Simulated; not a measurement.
## Ca (Im-3m, 1 atom in the cell): vibrational entropy S against temperature, fitted and tested on a withheld row

This is not the structure that Ca takes at ambient pressure and room temperature (fcc); it is a model or a phase of other conditions.

The database entry behind the starting cell lists a temperature of 740 K, so it need not match the best structure at ambient conditions.

System: Ca (Im-3m, 1 atom in the cell), 1 Ca in the cell. Cell as run: a = 3.744, b = 3.744, c = 3.744 Å, angles 109.5, 109.5, 109.5°, 1 atoms. From the study “Ca (Im-3m, 1 atom in the cell): phonons and vibrational spectra”.

Method: DFT PBEsol, scalar-relativistic, plane waves, PAW; PAW set soft_1. Settings shared by all rows: cutoff 420 eV, 16×16×16 k-mesh, 4×4×4 q-mesh, Methfessel-Paxton occupations, smearing width 0.2 eV, PAW set soft 1. These are harmonic frequencies at zero temperature: anharmonic shifts, linewidths and thermal expansion are left out.

Harmonic thermodynamic functions per atom, from the density of states. Interpolated from a 4×4×4 q mesh.

The table, with one value held back:

```csv
temperature (K),vibrational entropy S (J/mol-atom/K)
0,0.00
50,6.70
100,17.91
200,33.20
300,42.91
400,?
500,55.44
600,59.95
700,63.77
800,67.09
900,70.02
1000,72.64
```

**Question.** Choose a law, fit it, and give the withheld vibrational entropy S (temperature = 400 K).

**Law.** At high temperature the harmonic entropy is S = 3R [ln(T/θ₀) + 1] + b/T², with kθ₀ the geometric mean of ħω, so S − 3R ln T is a straight line in 1/T² (3R = 24.943 J/(mol K), T in K). Only rows from 300 K up are used. In symbols, S − 3R ln T = c0 + c1 (10⁴/T²), with vibrational entropy S in J/mol-atom/K.

**Fit.** Least squares on 7 rows: the means are 0.0338953 for 10⁴/T² and -99.5925 for S − 3R ln T; the sums about the means are Sxx = 0.00758787 and Sxy = 0.0226617. So c1 = Sxy/Sxx = 2.9866 and c0 = -99.5925 − c1 × 0.0338953 = -99.6937.

```csv
temperature (K),10⁴/T²,S − 3R ln T,computed,fit,computed − fit
300,0.11111,-99.3617,42.91,42.910,0.000
500,0.04,-99.5735,55.44,55.439,0.001
600,0.027778,-99.6112,59.95,59.950,0.000
700,0.020408,-99.6362,63.77,63.773,-0.003
800,0.015625,-99.6469,67.09,67.090,0.000
900,0.012346,-99.6549,70.02,70.018,0.002
1000,0.01,-99.6629,72.64,72.639,0.001
```

The intercept is 3R (1 − ln θ₀), so θ₀ = exp(1 − c0/3R) = 148 K, or 103 cm⁻¹.

**Prediction.** At temperature = 400 K, 10⁴/T² = 0.0625, the fit gives S − 3R ln T = -99.5070, so the law predicts 49.940 J/mol-atom/K. The computed value is 49.94 J/mol-atom/K, within one unit of its last digit of the prediction. The row lies between fitted rows, so this is an interpolation.

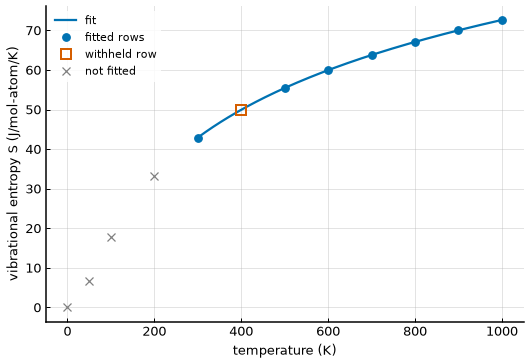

The rows, the fitted law and the withheld row.

Cost of the run (DFPT phonons, PBEsol, Ca, 1 atom, k-mesh 16×16×16, cutoff 420 eV, q-mesh 4×4×4): 94 s of wall time on 4 threads of Intel Xeon Platinum 8375C at 2.90GHz (Ice Lake), shared host.

[Logs are printed without paths, hosts, clocks, repeated set-up lines and the standing remarks that a program may print on its own settings, such as how far it seeks lower states.]

[Hosts, paths, dates, database ids (printed as entryN), source tags and the programs' standing remarks are cut or masked in the printed files.]
